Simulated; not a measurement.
# ZnSiAs2 (I-42d): the dielectric response by several routes

Aim: the electronic dielectric constant of ZnSiAs2 (I-42d) by perturbation theory, a sum over states and the RPA step of G0W0.

Program: an electronic-structure code. Level of theory: linear response on LDA, plane waves, PAW. Results are calculated unless marked as measured.

**1. Set-up**

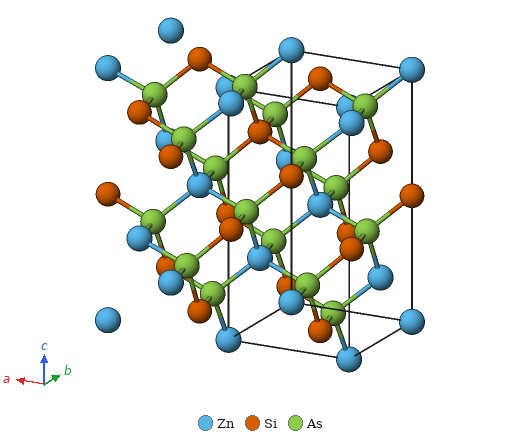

The starting structure, seen from a free direction (zinc blue, silicon orange, arsenic green). 2×1×1 cells are drawn. This picture shows the conventional cell, with its axes. Bonds to atoms that aren't drawn are left out. Some periodic images of atoms are drawn too.

The cell and positions are those that the Materials Project relaxed with its own functionals (PBE, PBE+U or r2SCAN), kept fixed.

**2. Response to a homogeneous field**

The response to a uniform field gives ε∞, a yardstick for the screening that GW builds on its mesh.

This step: dielectric response by perturbation theory, LDA, plane waves, PAW; PAW set soft_1.

Contents of input.yaml:

```yaml
crystal:
  lattice:
    - [-2.8034814401, 2.8034814401, 5.4693400406]
    - [2.8034814401, -2.8034814401, 5.4693400406]
    - [2.8034814401, 2.8034814401, -5.4693400406]
  atoms:
    - { symbol: Zn, position: [0.0, 0.0, 0.0] }
    - { symbol: Zn, position: [0.75, 0.25, 0.5] }
    - { symbol: Si, position: [0.5, 0.5, 0.0] }
    - { symbol: Si, position: [0.25, 0.75, 0.5] }
    - { symbol: As, position: [0.875, 0.86220828, 0.48720828] }
    - { symbol: As, position: [0.13779172, 0.625, 0.01279172] }
    - { symbol: As, position: [0.61220828, 0.125, 0.98720828] }
    - { symbol: As, position: [0.375, 0.38779172, 0.51279172] }
kpoints:
  mp_grid: { grid: [6, 6, 6] }
hamiltonian:
  xc: lda
  pseudopotentials: { kind: paw, paw: { folder: soft_1 }, xc_functional: pbe }
scf:
  occupations: { method: fixed }
dielectric: {}
```

On the command line:

```console
$ dft run input.yaml --threads 24 --pin off --max-ram 82944MiB --backend cuda --events-out ev --progress --plain --runs-dir out --devices 1 --max-vram 78GiB
```

Numbers of over 12 decimals in the logs are rounded to 6 here.

What it wrote:

```text
GPUs: using 1 of 1 available (devices: 1).
Engine: dft, aarch64-unknown-linux-gnu
Pseudopotentials: kind: paw
Pseudopotential: Zn, paw, valence charge 12, recommended cutoff 420 eV (normal), soft_1/Zn.paw
Pseudopotential: Si, paw, valence charge 4, recommended cutoff 420 eV (normal), soft_1/Si.paw
Pseudopotential: As, paw, valence charge 15, recommended cutoff 420 eV (normal), soft_1/As.paw
Functional definition: SPW92
  exchange = slater_x
  correlation = pw_c
[...]
Crystal: 8 atoms, lattice volume = 171.945 Å³
Basis set: ecut = 420 eV, 3387 PW (Γ), exchange–correlation on 96×96×96 points (8 copies of the dense FFT grid, shifted against one another)
Bands: 56, of which v1, the nominal top of the filled ones, is band 46 counted from 1 (45 counted from 0)
Symmetry: 8 space group operations
k-points: 112 of 216 (irreducible under 1 space group operation, time reversal used)
Non-local potential: Zn, projectors of the file, l = 0: 2, l = 1: 2, l = 2: 3, l = 3: 1
Non-local potential: Si, projectors of the file, l = 0: 2, l = 1: 2, l = 2: 1
Non-local potential: As, projectors of the file, l = 0: 2, l = 1: 2, l = 2: 3, l = 3: 1
PAW form: soft (Blöchl's): semilocal exchange-correlation on the pseudo side does not see the compensation charge
PAW frozen core: Zn, regenerated for the run's functional, and the local potential with it (the file was generated under x = pbe(κ = 0.804, μ = 0.219515), c = pbe(β = 0.066725))
PAW frozen core: Si, regenerated for the run's functional, and the local potential with it (the file was generated under x = pbe(κ = 0.804, μ = 0.219515), c = pbe(β = 0.066725))
PAW frozen core: As, regenerated for the run's functional, and the local potential with it (the file was generated under x = pbe(κ = 0.804, μ = 0.219515), c = pbe(β = 0.066725))
PAW one-centre angular grid: Zn, 590 points (default); XC on 64 Gauss nodes
PAW one-centre angular grid: Si, 110 points (default); XC on 64 Gauss nodes
PAW one-centre angular grid: As, 590 points (default); XC on 64 Gauss nodes
Initial density: superposition of atomic densities (chi_scale 0.1, normalization cell, long waves kept (reshape's long-wave potential 0.02 eV rms))
Initial wavefunctions: pseudopotential atomic-orbital guess
[...]
Functional: x = slater, c = lda
SCF iter   1: F=—  HF=-26806.522560 eV  |F-HF|=—  |Δ(HF+E_count)|=         —  Δρ=3.88e-2  dr2=2.10e0  ethr=3.10e-3  ⟨swp⟩=5.0  Hψ=22142  notcnv=0  defer=860
preconditioner: auto → Resta (q_TF=auto, 2.458 Å⁻¹)  ε∞=5.2  [insulator: Δε(μ)=1.034 eV  Ē_g=10.018 eV  n_scr=36 (ndim 8)  ℏωp=20.4 eV  f_vac=0.000  ε∞_Penn≈5.2]
SCF iter   2: F=—  HF=-26806.106755 eV  |F-HF|=—  |Δ(HF+E_count)|=   4.16e-1  Δρ=2.01e-2  dr2=6.12e-1  ethr=2.28e-3  ⟨swp⟩=2.0  Hψ=9428  notcnv=0  defer=727
[...]
SCF iter  12: F=-26805.925032 eV  HF=-26805.925032 eV  |F-HF|=1.46e-11  |Δ(HF+E_count)|=  7.28e-12  Δρ=1.15e-7  dr2=1.72e-11  ethr=1.00e-12  ⟨swp⟩=12.1  Hψ=26274  notcnv=0
SCF 1 converged in 12 iterations: F = -26805.925032 eV  dr2 = 1.72e-11
  greatest PAW one-centre occupation: 0.999 electrons in one spin orbital (limit 2), on the As atom at site 4 (counted from 0), in its partial waves of l = 2
the response reads at least the filled bands of the reference SCF and the lowest empty band at each k-point, and that SCF's band table does not vouch for those bands. The notice of the band table in this run's record says why
[...]
NSCF: frozen V_eff on 1 k-points
[...]
NSCF: frozen V_eff on 1 k-points
[...]
NSCF: frozen V_eff on 1 k-points
[...]
NSCF: frozen V_eff on 1 k-points
[...]
DFPT response loops at Γ: preconditioner auto → Resta (q_TF=auto, 2.458 Å⁻¹)  ε∞=8.0 (no band partly filled); β = 1.00, the filter's whole step (`scf.mixing.beta` (0.50) is not read by the response loops at its default; to damp them type it under 1.00, their step now; it binds the ground state too); Broyden in place of MSR1
── the response to a field inside a basis, on 10×10×12 k-points: an SCF that follows is theirs, and a resumed run solves both again ──
[...]
Bands: 47, of which v1, the nominal top of the filled ones, is band 46 counted from 1 (45 counted from 0)
k-points: 330
[...]
Eigensolver: Dense (330 Hₖ)
SCF iter   1: F=—  HF=-26805.759252 eV  |F-HF|=—  |Δ(HF+E_count)|=         —  Δρ=3.45e-4  dr2=8.65e-5  ethr=1.00e-1
preconditioner: auto → Resta (q_TF=auto, 2.458 Å⁻¹)  ε∞=7.9  [insulator: Δε(μ)=1.031 eV  Ē_g=7.790 eV  n_scr=36 (ndim 8)  ℏωp=20.4 eV  f_vac=0.023  ε∞_Penn≈7.9]
SCF iter   2: F=—  HF=-26805.759251 eV  |F-HF|=—  |Δ(HF+E_count)|=   3.31e-7  Δρ=2.13e-4  dr2=3.41e-5  ethr=9.41e-8
SCF iter   3: F=—  HF=-26805.759255 eV  |F-HF|=—  |Δ(HF+E_count)|=   3.57e-6  Δρ=8.69e-5  dr2=6.67e-6  ethr=3.71e-8
SCF iter   4: F=—  HF=-26805.759252 eV  |F-HF|=—  |Δ(HF+E_count)|=   2.72e-6  Δρ=1.53e-5  dr2=5.17e-7  ethr=7.25e-9
SCF iter   5: F=-26805.759252 eV  HF=-26805.759252 eV  |F-HF|=7.11e-8  |Δ(HF+E_count)|=   1.08e-7  Δρ=7.84e-6  dr2=8.94e-8  ethr=5.62e-10
SCF 1 converged in 5 iterations: F = -26805.759252 eV  dr2 = 8.94e-8
  greatest PAW one-centre occupation: 0.999 electrons in one spin orbital (limit 2), on the As atom at site 7 (counted from 0), in its partial waves of l = 2
[...]
DFPT response loops at Γ: preconditioner auto → Resta (q_TF=auto, 2.458 Å⁻¹)  ε∞=7.6 (no band partly filled); β = 1.00, the filter's whole step (`scf.mixing.beta` (0.50) is not read by the response loops at its default; to damp them type it under 1.00, their step now; it binds the ground state too); Broyden in place of MSR1
SCF converged after 12 iterations
Free energy (F): -26805.925032 eV
Harris-Foulkes:  -26805.925032 eV  (|F-HF|=1.46e-11)
Internal energy: -26805.925032 eV  (E = F + TS)
E sigma→0 (E₀):  -26805.925032 eV
Fermi energy:    7.370617 eV
--- Per-component energies (eV) ---
  E_band       = -1049.406995
  E_kinetic    = 771.200672
  E_local      = -13281.527438  (includes V_loc(G=0)·N_el)
  E_nonlocal   = 129.376223
  E_hartree    = 6573.871199
  E_xc         = -549.151574
  E_vxc        = -496.384146  (∫ρ·V_xc dr)
  E_paw        = -12347.792616  (= ΣΔE_a)
  E_vpaw       = -1319.814480  (= ΣTr[D̂ρ^β])
  E_aug_tail   = -0.000472  (compensation charges beyond the density's cutoff)
  E_ewald      = -8113.484890
  E_core_change = 11.583865  (= ΣΔE_core)
  E_smearing   = -0.000000  (= −TS)
  E_closure    = -0.000000  (closes the sum)
  Σ components = -26805.925032   (vs F -26805.925032, Δ=0.00e0)
--- Band table (eV; the first three rows and the last of 112) ---
  k-point 0: bands = [... 42 lower, 4.9623, 7.2385, 7.2385, 7.3706, 8.3118, 8.4415, 9.0090, 10.3086, ... 6 higher]
  k-point 1: bands = [... 42 lower, 5.1708, 5.6474, 6.6810, 7.1484, 8.8436, 9.3442, 10.1479, 10.4132, ... 6 higher]
  k-point 2: bands = [... 42 lower, 5.5160, 5.6281, 6.2610, 6.9080, 9.2706, 9.4579, 9.6996, 10.5090, ... 6 higher]
  k-point 111: bands = [... 42 lower, 5.4363, 5.4363, 6.1679, 6.1679, 8.6108, 8.6108, 8.7937, 8.7937, ... 6 higher]
--- Dielectric response (ions clamped): 3 representative field directions + reference, inside a basis on a mesh of 1200 k-points (Σ response iterations 15) ---
  ε∞ (high-frequency dielectric tensor):
       13.214093    -0.000000     0.000000
       -0.000000    13.214093     0.000000
        0.000000     0.000000    13.555889
  Born effective charges Z* (e; rows j = field, columns β = displacement):
    site 0:
         1.88534    0.06317   -0.00000
        -0.06317    1.88534    0.00000
         0.00000    0.00000    1.59083
    site 1:
         1.88534   -0.06317    0.00000
         0.06317    1.88534    0.00000
         0.00000    0.00000    1.59083
    site 2:
         1.76242   -0.17286   -0.00000
         0.17286    1.76242   -0.00000
        -0.00000   -0.00000    1.95345
    site 3:
         1.76242    0.17286   -0.00000
        -0.17286    1.76242   -0.00000
         0.00000   -0.00000    1.95345
    site 4:
        -1.77431   -0.00000    0.00000
        -0.00000   -1.87345   -0.08700
         0.00000    0.00633   -1.77214
    site 5:
        -1.87345    0.00000    0.08700
         0.00000   -1.77431    0.00000
        -0.00633    0.00000   -1.77214
    site 6:
        -1.87345   -0.00000   -0.08700
        -0.00000   -1.77431    0.00000
         0.00633    0.00000   -1.77214
    site 7:
        -1.77431   -0.00000    0.00000
         0.00000   -1.87345    0.08700
        -0.00000   -0.00633   -1.77214
  Z* charge neutrality: 9.107e-3 e pre-enforcement
  solved inside a basis spanned on kpoints, on 10×10×12 k-points transformed towards the longest dipole: ε∞ is read to err by 6.3e-2, Z* by 2.0e-2 e (field_mesh: kpoints solves on kpoints); Z* is corrected for what the basis lacks
```

Elapsed: 27 s, on 1 × NVIDIA GB200 (shared by 2 runs) with 24 threads of Arm Neoverse V2, shared host; peak memory 12 GiB; 5.3 min of CPU time.

The column dr2 measures how far the density is from self-consistency, as an energy; F and HF (Harris–Foulkes) agree once it is small.

Numbers from this step:

| Property | Result |
| --- | --- |
| stated error of ε∞ | 0.063 |

One over ε∞ averages 0.08, well under the quarter of exact exchange in PBE0, which by this rule of thumb may open the gap too far.

High-frequency dielectric tensor:

```
13.21  0.00  0.00
 0.00 13.21  0.00
 0.00  0.00 13.56
```

Born effective charge (e), principal values of the symmetric part by kind of site:

```csv
atom,atoms with these values,low,middle,high,mean
Zn1,2,1.59,1.89,1.89,1.79
Si3,2,1.76,1.76,1.95,1.83
As5,4,-1.89,-1.77,-1.76,-1.81
```

In full for Si3:

```
 1.76 -0.17  0.00
 0.17  1.76  0.00
 0.00  0.00  1.95
```

**3. Independent-particle spectrum**

The independent-particle spectrum shows where the oscillator strength lies, before excitons and local fields.

This step: independent-particle optics on LDA, plane waves, PAW; PAW set soft_1.

input.yaml, as its differences from that of step 2:

```diff
@@ -21,2 +21,4 @@
   occupations: { method: fixed }
-dielectric: {}
+  n_extra_bands: 117
+output:
+  optics: { e_range: [0, 25], de: 0.1, sigma: 0.2 }
```

What it wrote:

```text
[...]
GPUs: using 1 of 1 available (devices: 1).
[...]
concurrent solve slots: 15 of 24 are kept, ahead of what memory takes: no pass of the eigensolver takes more rounds on 15
[...]
Crystal: 8 atoms, lattice volume = 171.945 Å³
Basis set: ecut = 420 eV, 3387 PW (Γ)
Bands: 163, of which v1, the nominal top of the filled ones, is band 46 counted from 1 (45 counted from 0)
[... 1 set-up line as in the run before ...]
[...]
k-points: 30 of 216 (time reversal used)
[...]
SCF iter   1: F=—  HF=-26806.521411 eV  |F-HF|=—  |Δ(HF+E_count)|=         —  Δρ=3.88e-2  dr2=2.10e0  ethr=3.10e-3  ⟨swp⟩=4.0  Hψ=17439  notcnv=0  defer=3420
[...]
SCF iter   6: F=—  HF=-26805.925091 eV  |F-HF|=—  |Δ(HF+E_count)|=   2.11e-4  Δρ=6.63e-5  dr2=7.12e-6  ethr=5.27e-7  ⟨swp⟩=2.7  Hψ=2801  notcnv=0  defer=3448
[...]
SCF iter   9: F=—  HF=-26805.925030 eV  |F-HF|=—  |Δ(HF+E_count)|=   1.48e-8  Δρ=1.08e-6  dr2=1.48e-9  ethr=9.34e-11  ⟨swp⟩=2.0  Hψ=2214  notcnv=0  defer=3325
[...]
SCF iter  11: F=-26805.925030 eV  HF=-26805.925030 eV  |F-HF|=1.09e-11  |Δ(HF+E_count)|=  2.55e-11  Δρ=3.29e-8  dr2=1.90e-12  ethr=1.00e-12  ⟨swp⟩=15.7  Hψ=46099  notcnv=0
SCF 1 converged in 11 iterations: F = -26805.925030 eV  dr2 = 1.90e-12
[...]
SCF converged after 11 iterations
[...]
k-point 2: bands = [... 42 lower, 5.5160, 5.6281, 6.2610, 6.9080, 9.2706, 9.4579, 9.6996, 10.5090, ... 12 higher]
  k-point 29: bands = [... 42 lower, 5.4363, 5.4363, 6.1679, 6.1679, 8.6108, 8.6108, 8.7937, 8.7937, ... 12 higher]
```

The job ended after 8.3 s (1 × NVIDIA GB200 (shared by 2 runs) with 24 threads; peak memory 3.5 GiB).

This step gave:

```yaml
eps_infinity_without_local_fields_xx_yy_zz: 14.05, 14.05, 14.36
electrons_in_the_f_sum_xx_yy_zz: 41.16, 41.16, 41.16
bands_in_the_explicit_sum_the_static_value_is_completed_to_all_bands: 163
```

The sum gives ε∞ = 14.05 and 14.36 without local fields.

Independent particles, no local fields, Gaussian width 0.2 eV. The ε₂ by photon energy; read off at these points:

```csv
photon energy (eV),xx=yy,zz
0.0,0,0
2.0,8.20,12.0
3.6,20.9,22.4
3.7,20.4,22.8
4.0,18.8,19.9
6.0,7.43,8.42
8.0,2.75,2.59
10.0,1.40,1.50
12.0,0.653,0.699
14.0,0.428,0.424
16.0,0.301,0.301
18.0,0.227,0.233
20.0,0.195,0.205
22.0,0.151,0.159
24.0,0.125,0.123
```

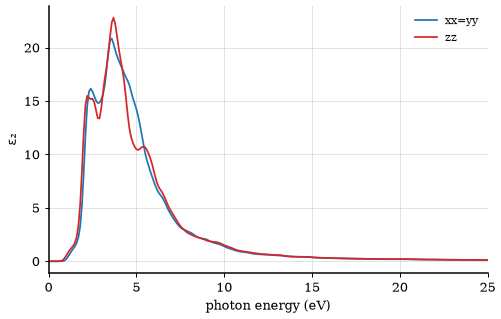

ε₂, plotted against photon energy.

Independent particles, no local fields, Gaussian width 0.2 eV. Loss function against photon energy; read off at these points:

```csv
photon energy (eV),xx=yy,zz
0.0,0,0
2.0,0.0123,0.0171
4.0,0.0522,0.0502
6.0,0.0867,0.0870
8.0,0.158,0.155
10.0,0.237,0.257
12.0,0.497,0.487
14.0,1.21,1.24
16.0,3.22,3.18
16.8,3.60,3.57
17.1,3.56,3.75
18.0,2.89,2.77
20.0,1.33,1.33
22.0,0.719,0.762
24.0,0.430,0.414
```

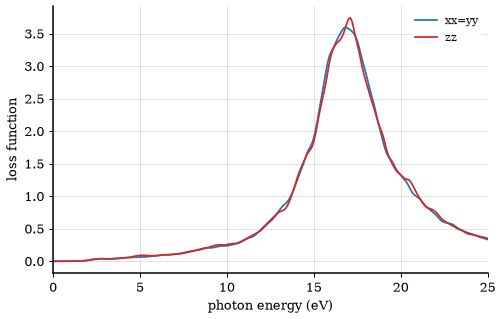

Loss function, plotted against photon energy.

**4. RPA screening from the G0W0 run**

G0W0 replaces the xc potential by the self-energy, built once from these orbitals. Only a window of levels is corrected, while the sums run over the empty bands that the input names. This step takes PAW set soft_1 files.

This step: G0W0 on LDA, plane waves, PAW; PAW set soft_1.

input.yaml, as its differences from that of step 3:

```diff
@@ -15,3 +15,3 @@
 kpoints:
-  mp_grid: { grid: [6, 6, 6] }
+  mp_grid: { grid: [4, 4, 4] }
 hamiltonian:
@@ -21,4 +21,7 @@
   occupations: { method: fixed }
-  n_extra_bands: 117
-output:
-  optics: { e_range: [0, 25], de: 0.1, sigma: 0.2 }
+gw:
+  n_empty_bands: 942
+  ecut_chi: 180.0
+  qp_bands: [v2, c2]
+  qp_kpoints: band_edges
+  screening: { model: contour_deformation }
```

What it wrote:

```text
GPUs: using 1 of 1 available (devices: 1).
[...]
Crystal: 8 atoms, lattice volume = 171.945 Å³
Basis set: ecut = 420 eV, 3387 PW (Γ)
Bands: 56, of which v1, the nominal top of the filled ones, is band 46 counted from 1 (45 counted from 0)
[... 1 set-up line as in the run before ...]
[...]
k-points: 13 of 64 (time reversal used)
[...]
1    47      9.0850    -7.8177    -3.9407   -11.9614  0.7716     9.2890     9.2881  root
     1    48      9.5227   -10.0949    -4.1611   -14.5876  0.7567     9.8571     9.8544  root
[...]
12    45      6.1688   -16.4531     1.5097   -14.5021  0.7492     5.7220     5.7275  root
    12    46      6.1688   -16.4531     1.5097   -14.5021  0.7492     5.7220     5.7275  root
    12    47      8.6110    -7.6502    -3.7540   -11.5557  0.7752     8.7628     8.7624  root
    12    48      8.6110    -7.6502    -3.7540   -11.5557  0.7752     8.7628     8.7624  root
[key lines of the parts left out:]
SCF converged after 9 iterations
```

The job ended after 39 s (1 × NVIDIA GB200 (shared by 2 runs) with 24 threads; peak memory 3.9 GiB).

Numbers from this step:

* bands summed: 988
* RPA ε∞ on this mesh (eigenvalues): 15.97, 15.97, 17.78
* plane waves in the screening matrix: 951
* G0W0 gap on the mesh: 1.612 eV
* k of the valence top: 0, 0, 0
* k of the conduction bottom: 0, 0, 0
* starting gap on the mesh: 0.9403 eV
* least direct G0W0 gap on the computed points: 1.612 eV

The gap on the mesh goes from 0.94 eV to 1.61 eV, a correction of +0.67 eV, though a band edge has moved to another state.

Mean over the mesh in bins of 0.25 1/Å. Table of static inverse dielectric function, diagonal by length of q+G:

```csv
length of q+G (Å⁻¹),"static inverse dielectric function, diagonal"
0.31,0.114
0.75,0.232
1.01,0.313
1.49,0.465
1.75,0.541
2.25,0.667
2.51,0.718
3.00,0.796
3.25,0.829
3.75,0.885
4.00,0.907
4.50,0.939
4.75,0.950
5.25,0.966
5.50,0.972
6.00,0.981
6.25,0.984
6.75,0.990
```

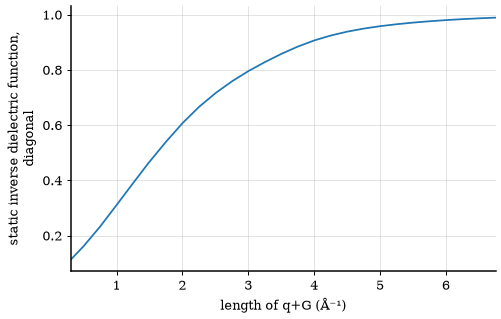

Static inverse dielectric function, diagonal, plotted against length of q+G.

**5. The values together**

Times are wall times on 1 × NVIDIA GB200 (shared by 2 runs) with 24 threads of Arm Neoverse V2, shared host, good to a factor of about two.

```csv
method,mesh,"ε∞, low",middle,high,mean,time
perturbation theory (local fields and xc kernel),6×6×6 (response on 1200 points),13.21,13.21,13.56,13.33,27 s
sum over states (no local fields),6×6×6,14.05,14.05,14.36,14.15,8.3 s
"RPA with local fields, on the GW mesh",4×4×4,15.97,15.97,17.78,16.57,39 s
```

**6. Outcome**

* perturbation theory (local fields and xc kernel): 13.21, 13.21, 13.56
* sum over states (no local fields): 14.05, 14.05, 14.36
* RPA with local fields, on the GW mesh: 15.97, 15.97, 17.78

In words: Mean Born effective charge: Zn1 1.79, Si3 1.83, As5 -1.81 e. The ε₂ (xx=yy) has its highest peak at 3.6 eV. The loss function (xx=yy) has its highest peak at 16.8 eV. The sum without local fields gives 14.15 in the mean against 13.33 by perturbation theory; local fields lower ε∞ and the xc kernel gives part of it back, though the sum also carries the error of its own mesh. The RPA values on the 4×4×4 mesh average 1.24 times those of perturbation theory (means 16.57 and 13.33). Without the xc kernel RPA should lie a little lower; it lies higher here. Perturbation theory sums its response on a denser mesh of its own, so the coarser sum of the GW run is the likely cause. LDA usually puts the gap too low, which tends to raise ε∞. Ions are clamped, so the lattice part of the static constant is not in these numbers.

[Paths, hosts, dates, memory and timing lines, banners, echoed tables and standing remarks are left out of the program output.]

[Logs are printed without paths, hosts, clocks, repeated set-up lines and the standing remarks that a program may print on its own settings, such as how far it seeks lower states.]

[Runs of the session that timed out or met a known fault of the program may be left out.]

[Cells called generated may have been cut or substituted from an entry of the Crystallography Open Database or the Materials Project.]

[Hosts, paths, dates, database ids (printed as entryN), source tags and the programs' standing remarks are cut or masked in the printed files.]
